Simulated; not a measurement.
System: CaO (Lime), space group Fm-3m.

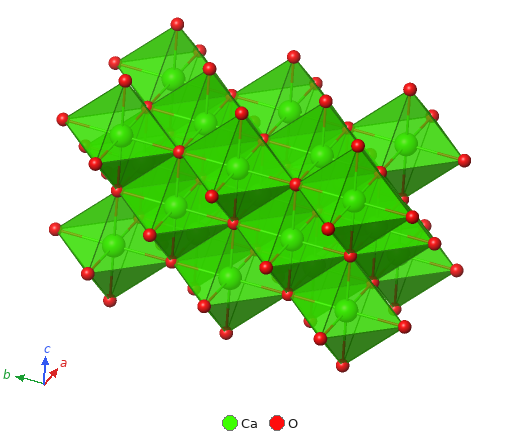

The structure (calcium green, oxygen red). 1×2×1 conventional cells are drawn. Some periodic images of atoms are drawn too.

It takes space group Fm-3m (No. 225, cubic). Conventional cell: a = 4.708 Å, b = 4.708 Å, c = 4.708 Å, α = 90.00°, β = 90.00°, γ = 90.00°. Ca has 6 O at 2.35 Å nearest. O has 6 Ca at 2.35 Å nearest. Farther neighbours and most contacts between anions are not listed.

```cif
data_structure
_symmetry_space_group_name_H-M 'P 1'
_symmetry_Int_Tables_number 1
_cell_length_a 3.3290
_cell_length_b 3.3290
_cell_length_c 3.3290
_cell_angle_alpha 60.000
_cell_angle_beta 60.000
_cell_angle_gamma 60.000
_cell_volume 26.09
loop_
_atom_site_label
_atom_site_type_symbol
_atom_site_fract_x
_atom_site_fract_y
_atom_site_fract_z
_atom_site_occupancy
Ca1 Ca 0.00000 0.00000 0.00000 1
O2 O 0.50000 0.50000 0.50000 1
```

Computed with an electronic-structure code: DFT LDA, scalar-relativistic, plane waves, PAW. Settings: cutoff 420 eV, 8×8×8 k-mesh, fixed occupations, 4×4×4 q-mesh.

Transverse modes.

Question: Predict the infrared spectrum.

2 atoms give 3 optical modes at Γ; symmetry groups them and decides which can show, and 1 distinct line is stronger than 1 % of the strongest. The crystal has an inversion centre, so only odd (u) modes absorb infrared light. The infrared spectrum is led by the line at 290 cm⁻¹ (T1u).

Transverse modes. Infrared lines, with heights relative to the strongest:

```
position (cm⁻¹)  label  IR intensity ((D/A)^2/amu), degenerate modes summed, relative
            290    T1u                                                            100
```

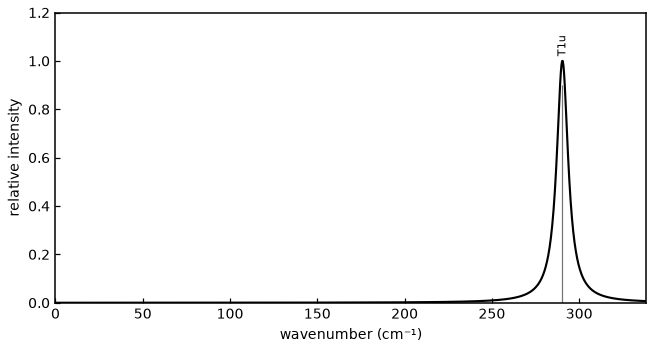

The infrared spectrum, broadened with Lorentzians of width 8 cm⁻¹; bars mark the lines.

Wall times in the study that this comes from, which may hold more runs than are used here (LDA, CaO, 2 atoms, cutoff 420 eV), all on 4 threads of Intel Xeon Platinum 8488C (Sapphire Rapids), shared host:

| run | k-mesh | q-mesh | runs | wall time |
| --- | --- | --- | --- | --- |
| SCF | 6×6×6 | – | 1 | 1.3 s |
| cell relaxation | 8×8×8 | – | 2 | 0.48 to 1.5 s each |
| DFPT phonons | 8×8×8 | 4×4×4 | 6 | 23 to 28 s each |
| SCF | 8×8×8 | – | 5 | 0.25 to 1.3 s each |

[Logs are printed without paths, hosts, clocks, repeated set-up lines and the standing remarks that a program may print on its own settings, such as how far it seeks lower states.]

[Hosts, paths, dates, database ids (printed as entryN), source tags and the programs' standing remarks are cut or masked in the printed files.]

[A step with changed settings may run another functional than the one named; its input shows which.]
